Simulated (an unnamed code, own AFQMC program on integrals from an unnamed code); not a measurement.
# The iron atom (quintet): quantum Monte Carlo beside coupled cluster, def2-TZVPP, part 2 of 2

unnamed code, Gaussian basis, and an in-house AFQMC program on its integrals; all values are calculated; def2-TZVPP, frozen cores. Earlier steps stand in the parts before.

## Step 8: wB97M-V (unrestricted)

Input file in.yaml:

```yaml
crystal:
  periodic: [false, false, false]
  atoms:
    - {symbol: Fe, position_ang: [0.000000, 0.000000, 0.000000]}
basis:
  gaussian: {orbitals: def2-TZVPP}
magnetization: {spin_polarized: true, initial_magnetization: 4}
hamiltonian: {xc: {name: wB97M-V}}
output: {orbitals: {seedname: orbitals}}
```

Run with:

```sh
dft run in.yaml --threads 1 --pin off --events-out ev --progress --plain --max-ram 8192MiB --backend cpu
```

Output, cut to the lines that bear on the results:

```text
Functional definition: wB97M-V
  name "wB97M-V"
  cite "Mardirossian & Head-Gordon, J. Chem. Phys. 144, 214110 (2016) doi:10.1063/1.4952647"
  cite "Becke, J. Chem. Phys. 107, 8554 (1997) doi:10.1063/1.475007"
  cite "Vydrov & Van Voorhis, J. Chem. Phys. 133, 244103 (2010) doi:10.1063/1.3521275"
  # Of w^i u^j: cxij and so on, Table III.
[...]
  gx(w, u) = 1 - cx + cx01*u + cx10*w
  gss(w, u) = css00 + css04*u^4 + css10*w + css20*w^2 + css43*w^4*u^3
  gos(w, u) = cos00 + cos10*w + (cos20 + cos21*u)*w^2 + (cos60 + cos61*u)*w^6
[...]
      + integral(e_c_pw_mod_opposite_spin*gos(b97_w_opposite, b97_u_opposite)) + vv10(b, c)
515 factors; their error is unknown
63 factors; integrals over basis functions are off by at most 1.1e-4 eV
[...]
mean field -34384.03321347 eV, -1263.5899142601 hartree, gradient 2.4e-6 eV, S^2 6.006043; 4 other end points of the search recorded, 0 dependent functions left out
reference -34384.03324249 eV, -1263.5899153266 hartree; 15, 11 occupied and 49, 53 virtual orbitals, 515 factors
Total energy: -34384.03324249 eV, -1263.5899153266 hartree
```

It took 14 s on 1 thread of AMD EPYC 7R13 (Zen 3), shared host; peak memory 1.6 GiB.

From the report: ⟨S²⟩ of the determinant 6.006 (pure quintet: 6.00).

## Step 9: B2PLYP (unrestricted)

Edit in.yaml of step 8 so:

```diff
@@ -7,3 +7,3 @@
 magnetization: {spin_polarized: true, initial_magnetization: 4}
-hamiltonian: {xc: {name: wB97M-V}}
-output: {orbitals: {seedname: orbitals}}
+hamiltonian: {xc: {name: B2PLYP}}
+correlation: {electrons: outside_noble_gas}
```

Same command.

Output, cut to the lines that bear on the results:

```text
Functional definition: B2PLYP
  name "B2PLYP"
  cite "Grimme, J. Chem. Phys. 124, 034108 (2006) doi:10.1063/1.2148954"
  cite "Becke, Phys. Rev. A 38, 3098 (1988) doi:10.1103/PhysRevA.38.3098"
  cite "Lee, Yang & Parr, Phys. Rev. B 37, 785 (1988) doi:10.1103/PhysRevB.37.785"
[...]
451 factors; integrals over basis functions are off by at most 1.7e-4 eV
[...]
mean field -34376.93860227 eV, -1263.3291921075 hartree, gradient 1.4e-6 eV, S^2 6.009153; 4 other end points of the search recorded, 0 dependent functions left out
9 core orbitals not correlated: weight in the atoms' cores, before any rotation towards them, 1.000 or more for the frozen orbitals, at most 0.000 for the correlated occupied ones
reference -34376.93869496 eV, -1263.3291955140 hartree; 6, 2 occupied and 49, 53 virtual orbitals, 451 factors
second order -5.85320786 eV of doubles, -0.00000000 eV of singles
Total energy: -34378.51906109 eV, -1263.3872728978 hartree
```

It took 6.5 s on 1 thread of AMD EPYC 7R13 (Zen 3), shared host; peak memory 1.6 GiB.

From the report: ⟨S²⟩ of the determinant 6.009 (pure quintet: 6.00).

## Step 10: Phaseless AFQMC, CISD trial on UHF

It reads the integrals that the CCSD(T) run on this determinant wrote.

Run with:

```sh
afqmc ham --method phaseless --trial cisd --walkers 4000 --populations 20 --least-time 60 --time-step 0.005 --steps-per-block 50 --equilibration-blocks 40 --max-blocks 4000 --target-error 0.0001 --factor-cut 1e-05 --start spin_pure --seed 9246 --release-times 0.24,0.5,1,1.5 --release-step 0.02 --release-every 3 --taylor-order 6
```

Output:

```text
orbitals 55  electrons 6 2  factors 428 of 451
reference energy -1262.42902762 Eh
CCSD correlation -0.18787747 Eh in 16 cycles, weight of the determinant in the CISD state 0.9100
energy of the start -1262.616683 Eh
 block  time / (1/Eh)  mean weight  energy / Eh
     1     0.250  1.0000  -1262.617496
     2     0.500  1.0000  -1262.619156
     3     0.750  0.9998  -1262.619706
     4     1.000  1.0000  -1262.620572
     5     1.250  0.9999  -1262.620822
     6     1.500  0.9999  -1262.621595
     7     1.750  1.0001  -1262.621571
     8     2.000  1.0002  -1262.622202
     9     2.250  0.9998  -1262.621993
    10     2.500  0.9998  -1262.622398
    11     2.750  0.9998  -1262.621761
    13     3.250  1.0002  -1262.622483
    15     3.750  1.0002  -1262.622603
    17     4.250  1.0000  -1262.622244
    19     4.750  1.0003  -1262.622381
    21     5.250  0.9999  -1262.622521
    23     5.750  0.9997  -1262.622817
    25     6.250  1.0000  -1262.623288
    27     6.750  0.9998  -1262.622634
    29     7.250  0.9999  -1262.622899
    31     7.750  0.9995  -1262.621594
    33     8.250  0.9997  -1262.623652
    35     8.750  0.9999  -1262.622589
    37     9.250  1.0000  -1262.622819
    39     9.750  1.0001  -1262.623210
    41    10.250  0.9999  -1262.622495
    43    10.750  1.0011  -1262.622652
    45    11.250  0.9999  -1262.623732
    47    11.750  1.0002  -1262.623068
    49    12.250  1.0002  -1262.622404
    51    12.750  0.9998  -1262.622809
    53    13.250  0.9998  -1262.622558
    55    13.750  0.9998  -1262.622516
    57    14.250  0.9998  -1262.622507
    59    14.750  0.9996  -1262.623955
    61    15.250  1.0001  -1262.623146
    63    15.750  1.0001  -1262.622128
    65    16.250  0.9999  -1262.621918
    67    16.750  1.0005  -1262.622171
    69    17.250  1.0002  -1262.621621
    71    17.750  0.9999  -1262.622515
    73    18.250  0.9999  -1262.622263
    75    18.750  0.9993  -1262.622460
    77    19.250  1.0000  -1262.622737
    79    19.750  1.0001  -1262.622157
    81    20.250  0.9997  -1262.622280
    83    20.750  1.0008  -1262.622041
    85    21.250  1.0002  -1262.622007
    87    21.750  1.0004  -1262.622078
    89    22.250  0.9995  -1262.622779
    91    22.750  0.9996  -1262.622052
    93    23.250  1.0004  -1262.622816
    95    23.750  0.9997  -1262.622790
    97    24.250  1.0007  -1262.621944
    99    24.750  0.9997  -1262.622785
error from the spread of 20 populations
released: time / (1/Eh)  energy / Eh  error  mean overlap
  0.24  -1262.622614  0.000094  0.9985
  0.50  -1262.622719  0.000102  0.9967
  1.00  -1262.623116  0.000094  0.9934
  1.50  -1262.621337  0.001921  0.9819
energy -1262.622446 +/- 0.000096 Eh
```

Energy -34357.7070 ± 0.0026 eV. Caveats: constraint bias not in the error.

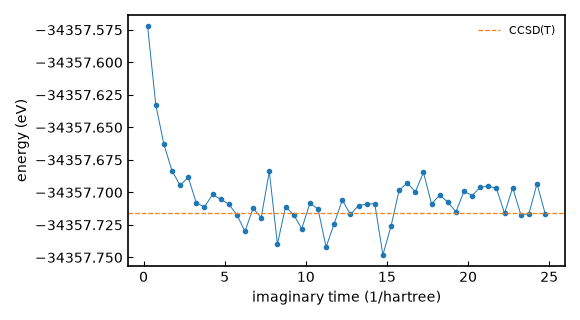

Block energies along the walk.

## Step 11: Phaseless AFQMC, single-determinant trial on UHF

It reads the integrals that the CCSD(T) run on this determinant wrote.

Run with:

```sh
afqmc ham --method phaseless --trial hf --walkers 4000 --populations 20 --least-time 40 --time-step 0.005 --steps-per-block 20 --equilibration-blocks 160 --max-blocks 4000 --target-error 0.00051 --factor-cut 1e-05 --start spin_pure --seed 7255 --taylor-order 6
```

Output:

```text
orbitals 55  electrons 6 2  factors 428 of 451
reference energy -1262.42902762 Eh
CCSD correlation -0.18787747 Eh in 16 cycles, weight of the determinant in the CISD state 0.9100
energy of the start -1262.429195 Eh
 block  time / (1/Eh)  mean weight  energy / Eh
     1     0.100  1.0011  -1262.508575
     2     0.200  1.0020  -1262.543490
     3     0.300  1.0019  -1262.561350
     4     0.400  1.0010  -1262.573626
     5     0.500  1.0014  -1262.580370
     6     0.600  1.0005  -1262.584069
     7     0.700  1.0008  -1262.592128
     8     0.800  1.0003  -1262.593719
     9     0.900  1.0004  -1262.593797
    10     1.000  0.9998  -1262.598380
    15     1.500  1.0001  -1262.606925
    22     2.200  1.0001  -1262.611500
    29     2.900  0.9997  -1262.614469
    36     3.600  1.0002  -1262.616389
    43     4.300  0.9998  -1262.619016
    50     5.000  0.9997  -1262.616889
    57     5.700  1.0001  -1262.619881
    64     6.400  0.9998  -1262.620149
    71     7.100  0.9997  -1262.620062
    78     7.800  1.0003  -1262.620905
    85     8.500  1.0000  -1262.620804
    92     9.200  1.0003  -1262.620922
    99     9.900  0.9994  -1262.624675
   106    10.600  1.0002  -1262.621963
   113    11.300  1.0000  -1262.619121
   120    12.000  0.9999  -1262.622241
   127    12.700  0.9998  -1262.618266
   134    13.400  1.0001  -1262.616770
   141    14.100  1.0001  -1262.621645
   148    14.800  0.9998  -1262.620104
   155    15.500  0.9999  -1262.618869
   162    16.200  1.0003  -1262.618860
   169    16.900  1.0001  -1262.623993
   176    17.600  0.9997  -1262.616564
   183    18.300  0.9998  -1262.622881
   190    19.000  0.9997  -1262.622343
   197    19.700  0.9998  -1262.615337
   204    20.400  1.0000  -1262.615578
   211    21.100  1.0002  -1262.618568
   218    21.800  1.0003  -1262.611184
   225    22.500  1.0003  -1262.616848
   232    23.200  1.0000  -1262.618880
   239    23.900  0.9998  -1262.617499
   246    24.600  1.0002  -1262.615487
   253    25.300  0.9999  -1262.617829
   260    26.000  0.9999  -1262.619987
   267    26.700  1.0004  -1262.616401
   274    27.400  1.0008  -1262.618323
   281    28.100  1.0002  -1262.616200
   288    28.800  0.9998  -1262.622413
   295    29.500  1.0008  -1262.618883
   302    30.200  0.9999  -1262.614934
   309    30.900  1.0001  -1262.616287
error from the spread of 20 populations
energy -1262.617981 +/- 0.000474 Eh
```

Energy -34357.5856 ± 0.0129 eV. Caveats: constraint bias not in the error.

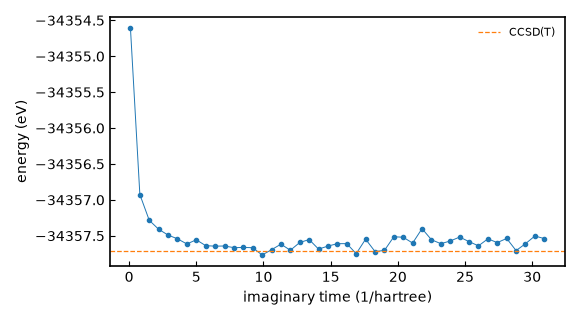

Block energies along the walk.

## Step 12: Free-projection AFQMC, CISD trial on UHF

It reads the integrals that the CCSD(T) run on this determinant wrote.

Run with:

```sh
afqmc ham --method free --trial cisd --walkers 4000 --time-step 0.03 --max-blocks 4000 --target-error 0.0002 --factor-cut 1e-05 --seed 3350 --times 0,0.3,0.6,1.2,1.8,2.4,3.6,4.8,6 --taylor-order 8
```

Output:

```text
orbitals 55  electrons 6 2  factors 428 of 451
reference energy -1262.42902762 Eh
CCSD correlation -0.18787747 Eh in 16 cycles, weight of the determinant in the CISD state 0.9100
repeat  energy at the last time / Eh  error
    10  -1262.623738  0.000229
    20  -1262.623363  0.000168
    30  -1262.623437  0.000135
time / (1/Eh)  energy / Eh  error  mean overlap
  0.00  -1262.616913  0.000023  1.0988
  0.30  -1262.621196  0.000032  1.0956
  0.60  -1262.622119  0.000043  1.0943
  1.20  -1262.622723  0.000045  1.0927
  1.80  -1262.623030  0.000045  1.0898
  2.40  -1262.623221  0.000059  1.0861
  3.60  -1262.623201  0.000084  1.0789
  4.80  -1262.623311  0.000122  1.0669
  6.00  -1262.623463  0.000134  1.0642
energy -1262.623463 +/- 0.000134 Eh
```

Energy -34357.7347 ± 0.0036 eV. Caveats: remainder of the start not in the error.

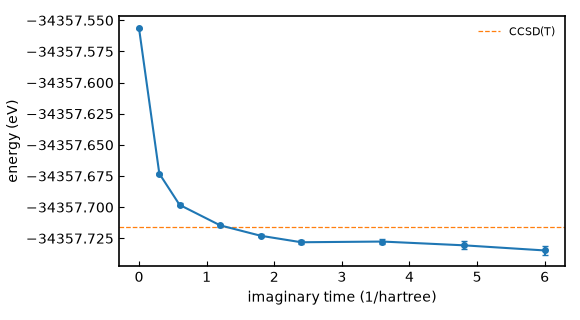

Energy against projection time, with error bars.

## Step 13: AFQMC on the ladder

On the UHF determinant, counted from CCSDT(Q) (a yardstick, not exact):

```csv
level,energy (eV),from CCSDT(Q) (meV),statistical error (meV)
HF,-34352.4439,+5289.4,
MP2,-34357.2435,+489.8,
CCSD,-34357.5563,+177.0,
CCSD(T),-34357.7158,+17.5,
CCSDT(Q),-34357.7333,0.0,
"Phaseless AFQMC, CISD trial, step 0.005, 4000 walkers",-34357.7070,+26.2,2.6
"Phaseless AFQMC, single-determinant trial, step 0.005, 4000 walkers",-34357.5856,+147.7,12.9
"Free-projection AFQMC, CISD trial, step 0.03, 4000 walkers",-34357.7347,-1.5,3.6
```

The functionals' totals stand on their own zeros and serve differences with other points: PBE -34379.415 eV; r2SCAN -34385.307 eV; PBE0 -34379.861 eV; B3LYP -34386.995 eV; wB97M-V -34384.033 eV; B2PLYP -34378.519 eV.

## Step 14: What came out

This closing draws on all 2 parts.

| quantity | value |
| --- | --- |
| CCSD(T) on UHF from CCSDT(Q) | +17.5 meV |
| Phaseless AFQMC, CISD trial on UHF from CCSDT(Q) | +26.2 ± 2.6 meV |
| Phaseless AFQMC, single-determinant trial on UHF from CCSDT(Q) | +147.7 ± 12.9 meV |
| Free-projection AFQMC, CISD trial on UHF from CCSDT(Q) | -1.5 ± 3.6 meV |

In words: On UHF the phaseless walk with the CISD trial lies +26.2 meV from CCSDT(Q), 10 times its error bar. A single-determinant trial moves the result by +121.5 meV. Free projection has no constraint; at the last time it gives -1.5 ± 3.6 meV, and from a start that isn't spin pure other spins can mix in. Error bars are statistical and leave out the constraint, the time step and what remains of the start.
